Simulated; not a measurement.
# SrTl3Ag: one candidate of a structure search, part 2 of 3

The task: take a trial cell of SrTl3Ag to zero force and stress.

DFT PBE, scalar-relativistic, plane waves, PAW.

## 3. Rough relaxation on the coarse mesh

Input file input.yaml:

```yaml
crystal:
  lattice:
    - [5.01349477, 0.0, 0.0]
    - [0.0, 5.01349477, 0.0]
    - [0.0, 0.0, 5.01349477]
  atoms:
    - { symbol: Sr, position: [0.0, 0.0, 0.0] }
    - { symbol: Tl, position: [0.0, 0.5, 0.5] }
    - { symbol: Tl, position: [0.5, 0.0, 0.5] }
    - { symbol: Tl, position: [0.5, 0.5, 0.0] }
    - { symbol: Ag, position: [0.5, 0.5, 0.5] }
basis:
  ecutwfc: 420
kpoints:
  mp_grid: { grid: [4, 4, 4] }
hamiltonian:
  xc: pbe
scf:
  occupations: { method: gaussian, width: 0.1 }
  lower_state_search: "off"
output:
  forces: true
  stress: true
  eigenvalues: true
relax:
  adjacent_minimum: "off"
  f_tol: 0.04
  max_steps: 70
  cell: { stress_tol: 0.4 }
```

Run with:

```console
$ dft run input.yaml --threads 1 --pin off --max-ram 2048MiB --backend cpu --events-out ev --progress --plain --runs-dir out
```

What it wrote:

```text
Warning: RAYON_NUM_THREADS=1 ignored (pool sized by the plan → 1); use --threads N
Engine: dft, aarch64-unknown-linux-gnu
Pseudopotentials: kind: paw
Pseudopotential: Sr, paw, valence charge 10, recommended cutoff 420 eV (normal), Sr.paw
Pseudopotential: Tl, paw, valence charge 13, recommended cutoff 420 eV (normal), Tl.paw
Pseudopotential: Ag, paw, valence charge 19, recommended cutoff 420 eV (normal), Ag.paw
Functional definition: PBE
  parameter kappa = 0.804
  parameter beta = 0.06672455060314922
  exchange = pbe_x(kappa = kappa, mu = beta*pi^2/3)
  correlation = pbe_c(beta = beta)
Crystal: 5 atoms, lattice volume = 126.015 Å³
Basis set: ecut = 420 eV, 2517 PW (Γ), exchange–correlation on 72×72×72 points (8 copies of the dense FFT grid, shifted against one another)
Bands: 41, of which v1, the nominal top of the filled ones, is band 34 counted from 1 (33 counted from 0)
Symmetry: 48 space group operations
Space group: Pm-3m (ITA 221), of the structure as read, at distance tolerance 5.0e-5 Å
k-points: 10 of 64
Non-local potential: Sr, projectors of the file, l = 0: 3, l = 1: 2, l = 2: 2
Non-local potential: Tl, projectors of the file, l = 0: 2, l = 1: 2, l = 2: 2, l = 3: 1
Non-local potential: Ag, projectors of the file, l = 0: 3, l = 1: 2, l = 2: 2, l = 3: 1
PAW form: soft (Blöchl's): semilocal exchange-correlation on the pseudo side does not see the compensation charge
PAW one-centre angular grid: Sr, 110 points (default); XC on 64 Gauss nodes
PAW one-centre angular grid: Tl, 590 points (default); XC on 64 Gauss nodes
PAW one-centre angular grid: Ag, 590 points (default); XC on 64 Gauss nodes
Initial density: superposition of atomic densities (neutral atoms: chi_scale 0, normalization atom), corrected by the library's trained network
Initial wavefunctions: pseudopotential atomic-orbital guess
Functional: x = pbe(κ = 0.804, μ = 0.2195149727645171), c = pbe(β = 0.06672455060314922)
SCF iter   1: F=—  HF=-45465.150770 eV  |F-HF|=—  |Δ(HF+E_count)|=         —  Δρ=2.39e-3  dr2=1.13e-2  ethr=1.77e-3  ⟨swp⟩=8.0  Hψ=1799  notcnv=0  defer=1
preconditioner: auto → Kerker (q_TF=auto, 2.462 Å⁻¹)  [metal: Δε(μ)=0.091 eV  Ē_g=12.699 eV  σ=0.100 eV  W_gap=0.48  n_scr=26 (ndim 8)  ℏωp=25.2 eV  f_vac=0.000  D(μ)=3.80/eV (n_scr^D=26)]
SCF iter   2: F=—  HF=-45465.152874 eV  |F-HF|=—  |Δ(HF+E_count)|=   2.10e-3  Δρ=1.44e-3  dr2=3.73e-3  ethr=1.66e-5  ⟨swp⟩=2.5  Hψ=743  notcnv=0  defer=1
SCF iter   3: F=—  HF=-45465.151975 eV  |F-HF|=—  |Δ(HF+E_count)|=   8.99e-4  Δρ=3.37e-4  dr2=4.12e-4  ethr=5.49e-6  ⟨swp⟩=2.2  Hψ=653  notcnv=0  defer=1
SCF iter   4: F=—  HF=-45465.151898 eV  |F-HF|=—  |Δ(HF+E_count)|=   7.69e-5  Δρ=1.59e-4  dr2=9.29e-5  ethr=6.05e-7  ⟨swp⟩=1.8  Hψ=407  notcnv=0  defer=1
SCF iter   5: F=—  HF=-45465.151933 eV  |F-HF|=—  |Δ(HF+E_count)|=   3.49e-5  Δρ=1.00e-4  dr2=2.92e-5  ethr=1.37e-7  ⟨swp⟩=2.4  Hψ=545  notcnv=0  defer=1
SCF iter   6: F=—  HF=-45465.151927 eV  |F-HF|=—  |Δ(HF+E_count)|=   5.75e-6  Δρ=2.96e-5  dr2=3.18e-6  ethr=4.30e-8  ⟨swp⟩=2.0  Hψ=481  notcnv=0  defer=1
SCF iter   7: F=—  HF=-45465.151926 eV  |F-HF|=—  |Δ(HF+E_count)|=   7.41e-7  Δρ=1.44e-5  dr2=9.91e-7  ethr=4.68e-9  ⟨swp⟩=2.4  Hψ=584  notcnv=0  defer=1
SCF iter   8: F=-45465.151926 eV  HF=-45465.151926 eV  |F-HF|=6.27e-8  |Δ(HF+E_count)|=   2.69e-7  Δρ=4.74e-6  dr2=7.53e-8  ethr=1.47e-10  ⟨swp⟩=8.8  Hψ=2056  notcnv=0
SCF 1 converged in 8 iterations: F = -45465.151926 eV  dr2 = 7.53e-8
relax step   1: F+E_penalty+E_count = -45465.15192615 eV  Δ(F+E_penalty+E_count) = +0.000e0 eV  max|allowed force component| = 6.127e-29 eV/Å  Δτ_max = 0.0000 Å  P = +19.173 GPa  Ω = 126.015 Å³  (8 SCF iters, dr2 threshold 1.00e-7 eV, accepted)
Crystal: 5 atoms, lattice volume = 145.358 Å³
Basis set: ecut = 420 eV, 2897 PW (Γ), exchange–correlation on 72×72×72 points (8 copies of the dense FFT grid, shifted against one another)
Initial density: handed on by an earlier stage of this run
Initial wavefunctions: those handed on with the density
iter 1 solved again at ethr=1.09e-3 eV; its pass at ethr=3.10e-3 eV (dr2=7.43e-1 eV) is discarded
SCF iter   1: F=—  HF=-45466.868450 eV  |F-HF|=—  |Δ(HF+E_count)|=         —  Δρ=1.23e-2  dr2=7.55e-1  ethr=1.09e-3  ⟨swp⟩=1.2  Hψ=2099  notcnv=0
preconditioner: auto → Resta (q_TF=auto, 2.404 Å⁻¹)  ε∞=4.6  [insulator: Δε(μ)=0.108 eV  Ē_g=12.412 eV  σ=0.100 eV  W_gap=0.55  n_scr=32 (ndim 8)  ℏωp=23.5 eV  f_vac=0.000  D(μ)=4.10/eV (n_scr^D=26)  ε∞_Penn≈4.6]
SCF iter   2: F=—  HF=-45466.687194 eV  |F-HF|=—  |Δ(HF+E_count)|=   1.81e-1  Δρ=5.78e-3  dr2=9.85e-2  ethr=1.09e-3  ⟨swp⟩=3.1  Hψ=602  notcnv=0
preconditioner: auto → Kerker (q_TF=auto, 2.404 Å⁻¹)  [metal: Δε(μ)=0.093 eV  Ē_g=12.204 eV  σ=0.100 eV  W_gap=0.47  n_scr=32 (ndim 8)  ℏωp=23.5 eV  f_vac=0.000  D(μ)=3.21/eV (n_scr^D=18)]
SCF iter   3: F=—  HF=-45466.662205 eV  |F-HF|=—  |Δ(HF+E_count)|=   2.50e-2  Δρ=2.08e-3  dr2=2.47e-2  ethr=1.45e-4  ⟨swp⟩=1.4  Hψ=562  notcnv=0  defer=2
SCF iter   4: F=—  HF=-45466.655293 eV  |F-HF|=—  |Δ(HF+E_count)|=   6.91e-3  Δρ=6.81e-4  dr2=1.41e-3  ethr=3.63e-5  ⟨swp⟩=2.3  Hψ=505  notcnv=0  defer=2
SCF iter   5: F=—  HF=-45466.654881 eV  |F-HF|=—  |Δ(HF+E_count)|=   4.12e-4  Δρ=2.92e-4  dr2=2.78e-4  ethr=2.08e-6  ⟨swp⟩=2.0  Hψ=496  notcnv=0  defer=2
SCF iter   6: F=—  HF=-45466.654799 eV  |F-HF|=—  |Δ(HF+E_count)|=   8.15e-5  Δρ=6.45e-5  dr2=1.56e-5  ethr=4.09e-7  ⟨swp⟩=2.2  Hψ=673  notcnv=0  defer=10
SCF iter   7: F=-45466.654797 eV  HF=-45466.654797 eV  |F-HF|=5.10e-8  |Δ(HF+E_count)|=   2.15e-6  Δρ=1.49e-5  dr2=4.59e-7  ethr=7.35e-10  ⟨swp⟩=9.2  Hψ=2172  notcnv=0
SCF 2 converged in 7 iterations: F = -45466.654797 eV  dr2 = 4.59e-7
relax step   2: F+E_penalty+E_count = -45466.65479699 eV  Δ(F+E_penalty+E_count) = -1.503e0 eV  max|allowed force component| = 2.173e-28 eV/Å  Δτ_max = 0.0000 Å  P = +7.179 GPa  Ω = 145.358 Å³  energy of the carried Pulay correction = -6.158e-3 eV  (7 SCF iters, dr2 threshold 5.00e-7 eV, accepted)
Crystal: 5 atoms, lattice volume = 160.017 Å³
Basis set: ecut = 420 eV, 3119 PW (Γ), exchange–correlation on 72×72×72 points (8 copies of the dense FFT grid, shifted against one another)
iter 1 solved again at ethr=3.64e-4 eV; its pass at ethr=3.10e-3 eV (dr2=2.47e-1 eV) is discarded
SCF iter   1: F=—  HF=-45467.148913 eV  |F-HF|=—  |Δ(HF+E_count)|=         —  Δρ=7.07e-3  dr2=2.57e-1  ethr=3.64e-4  ⟨swp⟩=1.1  Hψ=1986  notcnv=0
preconditioner: auto → Resta (q_TF=auto, 2.366 Å⁻¹)  ε∞=4.5  [insulator: Δε(μ)=0.158 eV  Ē_g=11.945 eV  σ=0.100 eV  W_gap=0.59  n_scr=32 (ndim 8)  ℏωp=22.4 eV  f_vac=0.000  D(μ)=5.13/eV (n_scr^D=32)  ε∞_Penn≈4.5]
SCF iter   2: F=—  HF=-45467.086847 eV  |F-HF|=—  |Δ(HF+E_count)|=   6.21e-2  Δρ=3.32e-3  dr2=3.37e-2  ethr=3.64e-4  ⟨swp⟩=2.5  Hψ=554  notcnv=0
preconditioner: auto → Kerker (q_TF=auto, 2.366 Å⁻¹)  [metal: Δε(μ)=0.144 eV  Ē_g=11.818 eV  σ=0.100 eV  W_gap=0.49  n_scr=32 (ndim 8)  ℏωp=22.4 eV  f_vac=0.000  D(μ)=4.93/eV (n_scr^D=32)]
SCF iter   3: F=—  HF=-45467.078366 eV  |F-HF|=—  |Δ(HF+E_count)|=   8.48e-3  Δρ=1.28e-3  dr2=1.05e-2  ethr=4.96e-5  ⟨swp⟩=1.1  Hψ=525  notcnv=0
SCF iter   4: F=—  HF=-45467.075267 eV  |F-HF|=—  |Δ(HF+E_count)|=   3.10e-3  Δρ=3.37e-4  dr2=3.65e-4  ethr=1.55e-5  ⟨swp⟩=2.0  Hψ=494  notcnv=0
SCF iter   5: F=—  HF=-45467.075180 eV  |F-HF|=—  |Δ(HF+E_count)|=   8.72e-5  Δρ=1.02e-4  dr2=5.56e-5  ethr=5.36e-7  ⟨swp⟩=2.1  Hψ=512  notcnv=0  defer=1
SCF iter   6: F=—  HF=-45467.075166 eV  |F-HF|=—  |Δ(HF+E_count)|=   1.41e-5  Δρ=3.37e-5  dr2=1.80e-6  ethr=8.18e-8  ⟨swp⟩=2.1  Hψ=668  notcnv=0  defer=2
SCF iter   7: F=-45467.075166 eV  HF=-45467.075166 eV  |F-HF|=4.67e-8  |Δ(HF+E_count)|=   3.44e-7  Δρ=9.86e-6  dr2=1.68e-7  ethr=7.35e-10  ⟨swp⟩=9.6  Hψ=1969  notcnv=0
SCF 3 converged in 7 iterations: F = -45467.075166 eV  dr2 = 1.68e-7
relax step   3: F+E_penalty+E_count = -45467.07516596 eV  Δ(F+E_penalty+E_count) = -4.204e-1 eV  max|allowed force component| = 2.616e-29 eV/Å  Δτ_max = 0.0000 Å  P = +2.459 GPa  Ω = 160.017 Å³  energy of the carried Pulay correction = -9.984e-3 eV  (7 SCF iters, dr2 threshold 5.00e-7 eV, accepted)
Crystal: 5 atoms, lattice volume = 168.884 Å³
Basis set: ecut = 420 eV, 3287 PW (Γ), exchange–correlation on 72×72×72 points (8 copies of the dense FFT grid, shifted against one another)
iter 1 solved again at ethr=7.43e-5 eV; its pass at ethr=3.10e-3 eV (dr2=5.05e-2 eV) is discarded
SCF iter   1: F=—  HF=-45467.166849 eV  |F-HF|=—  |Δ(HF+E_count)|=         —  Δρ=3.33e-3  dr2=5.38e-2  ethr=7.43e-5  ⟨swp⟩=1.1  Hψ=1867  notcnv=0
preconditioner: auto → Kerker (q_TF=auto, 2.344 Å⁻¹)  [metal: Δε(μ)=0.069 eV  Ē_g=11.672 eV  σ=0.100 eV  W_gap=0.37  n_scr=32 (ndim 8)  ℏωp=21.8 eV  f_vac=0.000  D(μ)=5.76/eV (n_scr^D=32)]
SCF iter   2: F=—  HF=-45467.156923 eV  |F-HF|=—  |Δ(HF+E_count)|=   9.93e-3  Δρ=1.62e-3  dr2=1.59e-2  ethr=7.43e-5  ⟨swp⟩=2.0  Hψ=463  notcnv=0
SCF iter   3: F=—  HF=-45467.153196 eV  |F-HF|=—  |Δ(HF+E_count)|=   3.73e-3  Δρ=6.80e-4  dr2=4.05e-3  ethr=2.34e-5  ⟨swp⟩=2.0  Hψ=434  notcnv=0
SCF iter   4: F=—  HF=-45467.152071 eV  |F-HF|=—  |Δ(HF+E_count)|=   1.13e-3  Δρ=2.33e-4  dr2=2.21e-4  ethr=5.96e-6  ⟨swp⟩=2.0  Hψ=508  notcnv=0
SCF iter   5: F=—  HF=-45467.152040 eV  |F-HF|=—  |Δ(HF+E_count)|=   3.14e-5  Δρ=1.01e-4  dr2=2.99e-5  ethr=3.26e-7  ⟨swp⟩=2.0  Hψ=520  notcnv=0
SCF iter   6: F=—  HF=-45467.152035 eV  |F-HF|=—  |Δ(HF+E_count)|=   4.86e-6  Δρ=2.36e-5  dr2=1.33e-6  ethr=4.40e-8  ⟨swp⟩=2.2  Hψ=544  notcnv=0
SCF iter   7: F=-45467.152035 eV  HF=-45467.152035 eV  |F-HF|=1.59e-7  |Δ(HF+E_count)|=   3.80e-7  Δρ=1.13e-5  dr2=2.77e-7  ethr=7.35e-10  ⟨swp⟩=8.3  Hψ=1938  notcnv=0
SCF 4 converged in 7 iterations: F = -45467.152035 eV  dr2 = 2.77e-7
relax step   4: F+E_penalty+E_count = -45467.15203501 eV  Δ(F+E_penalty+E_count) = -7.687e-2 eV  max|allowed force component| = 1.934e-29 eV/Å  Δτ_max = 0.0000 Å  P = +0.490 GPa  Ω = 168.884 Å³  energy of the carried Pulay correction = -1.203e-2 eV  (7 SCF iters, dr2 threshold 5.00e-7 eV, accepted)
Crystal: 5 atoms, lattice volume = 171.554 Å³
Basis set: ecut = 420 eV, 3407 PW (Γ), exchange–correlation on 72×72×72 points (8 copies of the dense FFT grid, shifted against one another)
iter 1 solved again at ethr=5.71e-6 eV; its pass at ethr=3.10e-3 eV (dr2=3.88e-3 eV) is discarded
SCF iter   1: F=—  HF=-45467.156508 eV  |F-HF|=—  |Δ(HF+E_count)|=         —  Δρ=9.42e-4  dr2=4.08e-3  ethr=5.71e-6  ⟨swp⟩=1.5  Hψ=1847  notcnv=0
preconditioner: auto → Kerker (q_TF=auto, 2.338 Å⁻¹)  [metal: Δε(μ)=0.021 eV  Ē_g=11.559 eV  σ=0.100 eV  W_gap=0.12  n_scr=32 (ndim 8)  ℏωp=21.6 eV  f_vac=0.000  D(μ)=5.98/eV (n_scr^D=32)]
SCF iter   2: F=—  HF=-45467.155762 eV  |F-HF|=—  |Δ(HF+E_count)|=   7.47e-4  Δρ=4.50e-4  dr2=1.09e-3  ethr=5.71e-6  ⟨swp⟩=2.0  Hψ=467  notcnv=0
SCF iter   3: F=—  HF=-45467.155509 eV  |F-HF|=—  |Δ(HF+E_count)|=   2.52e-4  Δρ=1.92e-4  dr2=3.02e-4  ethr=1.61e-6  ⟨swp⟩=2.0  Hψ=432  notcnv=0
SCF iter   4: F=—  HF=-45467.155444 eV  |F-HF|=—  |Δ(HF+E_count)|=   6.50e-5  Δρ=6.37e-5  dr2=1.68e-5  ethr=4.44e-7  ⟨swp⟩=2.0  Hψ=507  notcnv=0
SCF iter   5: F=—  HF=-45467.155440 eV  |F-HF|=—  |Δ(HF+E_count)|=   4.17e-6  Δρ=2.89e-5  dr2=2.12e-6  ethr=2.48e-8  ⟨swp⟩=2.0  Hψ=514  notcnv=0
SCF iter   6: F=-45467.155440 eV  HF=-45467.155440 eV  |F-HF|=9.30e-9  |Δ(HF+E_count)|=   3.04e-7  Δρ=6.16e-6  dr2=1.00e-7  ethr=7.35e-10  ⟨swp⟩=7.5  Hψ=1806  notcnv=0
SCF 5 converged in 6 iterations: F = -45467.155440 eV  dr2 = 1.00e-7
relax step   5: F+E_penalty+E_count = -45467.15543963 eV  Δ(F+E_penalty+E_count) = -3.405e-3 eV  max|allowed force component| = 2.853e-29 eV/Å  Δτ_max = 0.0000 Å  P = -0.006 GPa  Ω = 171.554 Å³  energy of the carried Pulay correction = -1.261e-2 eV  (6 SCF iters, dr2 threshold 5.00e-7 eV, accepted)
Basis set: ecut = 420 eV, 3407 PW (Γ), exchange–correlation on 80×80×80 points (8 copies of the dense FFT grid, shifted against one another)
Initial wavefunctions: pseudopotential atomic-orbital guess (no wavefunctions were taken with the density)
iter 1 solved again at ethr=5.40e-7 eV; its pass at ethr=3.10e-3 eV (dr2=3.67e-4 eV) is discarded
SCF iter   1: F=—  HF=-45467.171927 eV  |F-HF|=—  |Δ(HF+E_count)|=         —  Δρ=4.93e-4  dr2=4.11e-5  ethr=5.40e-7  ⟨swp⟩=3.2  Hψ=2947  notcnv=0
preconditioner: auto → Kerker (q_TF=auto, 2.338 Å⁻¹)  [metal: Δε(μ)=0.017 eV  Ē_g=11.532 eV  σ=0.100 eV  W_gap=0.09  n_scr=32 (ndim 8)  ℏωp=21.6 eV  f_vac=0.000  D(μ)=6.02/eV (n_scr^D=32)]
SCF iter   2: F=—  HF=-45467.172892 eV  |F-HF|=—  |Δ(HF+E_count)|=   9.66e-4  Δρ=2.46e-4  dr2=1.12e-5  ethr=6.04e-8  ⟨swp⟩=2.0  Hψ=749  notcnv=0
SCF iter   3: F=—  HF=-45467.173177 eV  |F-HF|=—  |Δ(HF+E_count)|=   2.85e-4  Δρ=9.57e-5  dr2=1.71e-6  ethr=1.64e-8  ⟨swp⟩=2.4  Hψ=596  notcnv=0
SCF iter   4: F=—  HF=-45467.173240 eV  |F-HF|=—  |Δ(HF+E_count)|=   6.27e-5  Δρ=4.84e-6  dr2=2.37e-8  ethr=2.52e-9  ⟨swp⟩=2.0  Hψ=521  notcnv=0
SCF iter   5: F=—  HF=-45467.173240 eV  |F-HF|=—  |Δ(HF+E_count)|=   2.17e-8  Δρ=1.83e-6  dr2=8.70e-9  ethr=4.71e-12  ⟨swp⟩=6.9  Hψ=1918  notcnv=0
SCF iter   6: F=-45467.173240 eV  HF=-45467.173240 eV  |F-HF|=7.06e-10  |Δ(HF+E_count)|=  8.95e-10  Δρ=5.06e-7  dr2=1.26e-9  ethr=4.71e-12  ⟨swp⟩=4.5  Hψ=1334  notcnv=0
SCF 6 converged in 6 iterations: F = -45467.173240 eV  dr2 = 1.26e-9
relax step   6: F+E_penalty+E_count = -45467.17323974 eV  Δ(F+E_penalty+E_count) = -1.780e-2 eV  max|allowed force component| = 3.516e-29 eV/Å  Δτ_max = 0.0000 Å  P = +0.206 GPa  Ω = 171.554 Å³  stress off target by 2.06e-1 GPa  SCF on the basis re-selected at this cell (its energy is not comparable with the rows above)  (6 SCF iters)
basis re-selected at this cell: Δ(F+E_penalty+E_count) = -1.780e-2 eV, ΔP = +0.212 GPa vs the last step (what re-selecting the basis moved, of the pressure what is left beyond the Pulay correction that the steps carried, after the strain that the cell walked since its last selection, with what the two solves' SCF thresholds leave and, on support functions, any second-order correction that the steps lacked; it is no measure of the basis error at this ecutwfc). The dense FFT grid was sized anew with the basis: this SCF ran on 40×40×40 points, the steps before it on 36×36×36, so part of this shift can come from that change (see relax.cell in the input reference). This SCF's stress stands 2.06e-1 GPa from its target on what of the cell is left free (relax.cell.stress_tol is 4.00e-1 GPa) and its largest allowed force component is 3.52e-29 eV/Å (relax.f_tol is 4.00e-2 eV/Å): within both
SCF converged after 6 iterations
Free energy (F): -45467.173240 eV
Harris-Foulkes:  -45467.173240 eV  (|F-HF|=7.06e-10)
Internal energy: -45467.143166 eV  (E = F + TS)
E sigma→0 (E₀):  -45467.158203 eV
Entropy (-TS):   -0.030074 eV (-6.015 meV/atom)
Fermi energy:    8.136361 eV
--- Per-component energies (eV) ---
  E_band       = -581.001627
  E_kinetic    = 1770.128235
  E_local      = -8188.453108  (includes V_loc(G=0)·N_el)
  E_nonlocal   = 1232.367781
  E_hartree    = 3348.881185
  E_xc         = -1046.944260
  E_vxc        = -819.109580  (∫ρ·V_xc dr)
  E_paw        = -37091.145252  (= ΣΔE_a)
  E_vpaw       = -1273.696822  (= ΣTr[D̂ρ^β])
  E_aug_tail   = 0.000411  (compensation charges beyond the density's cutoff)
  E_ewald      = -5491.978157
  E_smearing   = -0.030074  (= −TS)
  E_closure    = -0.000000  (closes the sum)
  Σ components = -45467.173240   (vs F -45467.173240, Δ=0.00e0)
--- Forces (eV/Å), atoms counted from 1 ---
  atom   1  Sr    -0.00000000     0.00000000    -0.00000000
  atom   2  Tl     0.00000000    -0.00000000     0.00000000
  atom   3  Tl    -0.00000000    -0.00000000     0.00000000
  atom   4  Tl     0.00000000    -0.00000000     0.00000000
  atom   5  Ag    -0.00000000     0.00000000    -0.00000000
  max |Σ_I F_I| component: 7.49e-30 eV/Å
--- Stress (GPa, compression-positive) ---
        0.205979      -0.000000       0.000000
       -0.000000       0.205979       0.000000
        0.000000       0.000000       0.205979
  P = ⅓ Tr σ = 0.2060 GPa (2.060 kbar)
--- Band table (eV; the first three rows and the last of 10) ---
  k-point 0: bands = ["-84.1217", "-47.6071", "-47.6071", "-47.6071", "-28.5705", "-10.5210", "-10.5210", "-10.5210", "-3.5116", "-3.3541", "-3.3541", "-3.3541", "-3.3455", "-3.3455", "-3.2206", "-3.2206", "-3.1675", "-3.1675", "-3.1675", "-3.0506", "-3.0079", "-3.0079", "-3.0079", "-0.0816", "1.9827", "1.9827", "3.6408", "3.6408", "3.6408", "5.4376", "5.4376", "6.8319", "6.8319", "6.8319", "9.3225", "10.6936", "10.6936", "10.8650", "10.8650", "10.8650", "11.0397"]
  k-point 1: bands = ["-84.1217", "-47.6073", "-47.6071", "-47.6071", "-28.5704", "-10.5247", "-10.5211", "-10.5211", "-3.4759", "-3.3473", "-3.3445", "-3.3094", "-3.3049", "-3.3049", "-3.2155", "-3.1972", "-3.1740", "-3.1656", "-3.1656", "-3.0698", "-3.0546", "-3.0546", "-3.0079", "0.1832", "1.8999", "2.0052", "3.5686", "3.5686", "3.6400", "4.0581", "5.4944", "7.0574", "7.0574", "7.6477", "9.0886", "9.9382", "9.9382", "10.1230", "10.6333", "11.0466", "11.2081"]
  k-point 2: bands = ["-84.1217", "-47.6075", "-47.6071", "-47.6071", "-28.5704", "-10.5283", "-10.5212", "-10.5212", "-3.4530", "-3.3436", "-3.3399", "-3.2592", "-3.2157", "-3.2157", "-3.2104", "-3.1812", "-3.1614", "-3.1603", "-3.1603", "-3.1445", "-3.1445", "-3.1015", "-3.0079", "0.6183", "1.6726", "2.0284", "3.1771", "3.5014", "3.5014", "3.6391", "5.5640", "7.3046", "7.3046", "8.1373", "8.4236", "9.2323", "9.6055", "9.6055", "10.8266", "10.8266", "11.0537"]
  k-point 9: bands = ["-84.1217", "-47.6075", "-47.6075", "-47.6075", "-28.5702", "-10.5256", "-10.5256", "-10.5256", "-3.3124", "-3.3124", "-3.3124", "-3.2632", "-3.2231", "-3.2231", "-3.2231", "-3.1643", "-3.1643", "-3.1643", "-3.1442", "-3.1442", "-3.0382", "-3.0382", "-3.0382", "2.1909", "2.1909", "2.1909", "3.0649", "3.0649", "3.2987", "3.2987", "3.2987", "4.1661", "7.2283", "7.2283", "7.2283", "9.5399", "11.6236", "11.6236", "11.7011", "11.7011", "11.7011"]
--- Relaxed structure (5 steps of the walk, 5 accepted, 1 SCFs on fresh bases) ---
  F+E_penalty+E_count = -45467.17323974 eV   max|allowed force component| = 3.516e-29 eV/Å   (the final SCF, on the basis selected at the relaxed cell)
  cell:  # Å, volume = 171.5543 Å³
    - [5.556490454043999, -1.2854579290272098e-33, 1.0271626370065257e-33]
    - [-1.2854579290272098e-33, 5.556490454043999, -2.5679065925163143e-34]
    - [0.0, -2.5679065925163143e-34, 5.556490454043999]
  atoms:
    - { symbol: Sr, position: [-9.011499699304056e-35, 1.940753710156695e-36, 1.560606075752671e-36] }
    - { symbol: Tl, position: [1.672649588866933e-35, 0.5, 0.5] }
    - { symbol: Tl, position: [0.5, 1.0404040504917223e-36, 0.5] }
    - { symbol: Tl, position: [0.5, 0.5, -1.640637156572446e-36] }
    - { symbol: Ag, position: [0.5, 0.5, 0.5] }
```

Wall time 20 s (1 thread of Arm Neoverse V2, shared host); peak memory 0.42 GiB.

Step by step:

| step | E - E(step 1) (eV/cell) | largest force component (eV/Å) | pressure (GPa) | volume (Å³) |
| --- | --- | --- | --- | --- |
| 1 | 0.0000 | 0.0000 | 19.17 | 126.01 |
| 2 | -1.5029 | 0.0000 | 7.18 | 145.36 |
| 3 | -1.9232 | 0.0000 | 2.46 | 160.02 |
| 4 | -2.0001 | 0.0000 | 0.49 | 168.88 |
| 5 | -2.0035 | 0.0000 | -0.01 | 171.55 |
| 6 | -2.0213 | 0.0000 | 0.21 | 171.55 |

Step 1 is the start. Step 6 repeats the geometry before it on a plane-wave basis chosen anew for that cell, so its energy need not be comparable with the rows above.

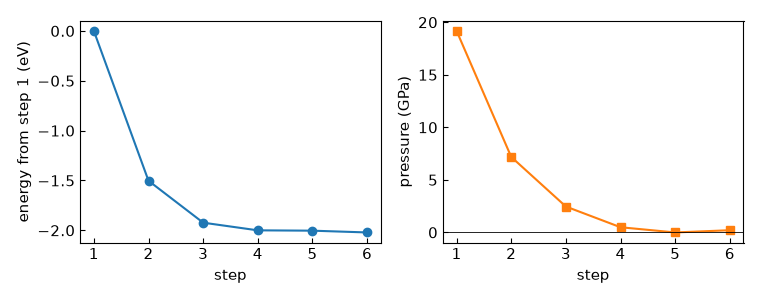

Energy and pressure along the relaxation.

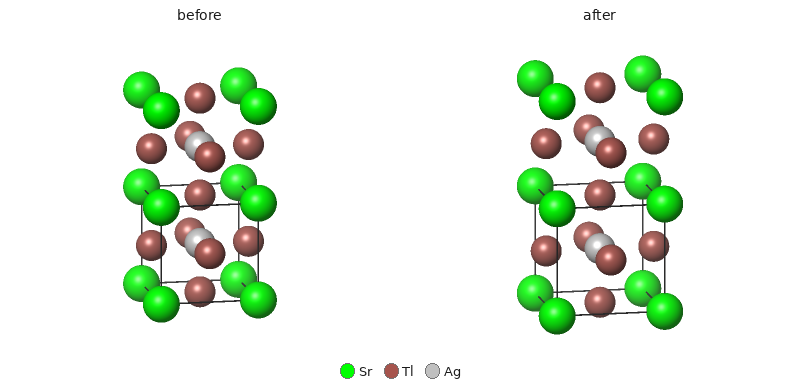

Before and after, at one scale.

|  | before | after | change |
| --- | --- | --- | --- |
| a (Å) | 5.013 | 5.556 | +10.8 % |
| b (Å) | 5.013 | 5.556 | +10.8 % |
| c (Å) | 5.013 | 5.556 | +10.8 % |
| volume (Å³/atom) | 25.20 | 34.31 | +36.1 % |
| shortest distance (Å) | 2.507 | 2.778 | +10.8 % |
| space group (0.01 Å) | Pm-3m | Pm-3m | same |

The run keeps the 48 symmetry operations of the start, so it could not have lowered the symmetry.

[end of part 2 of 3]
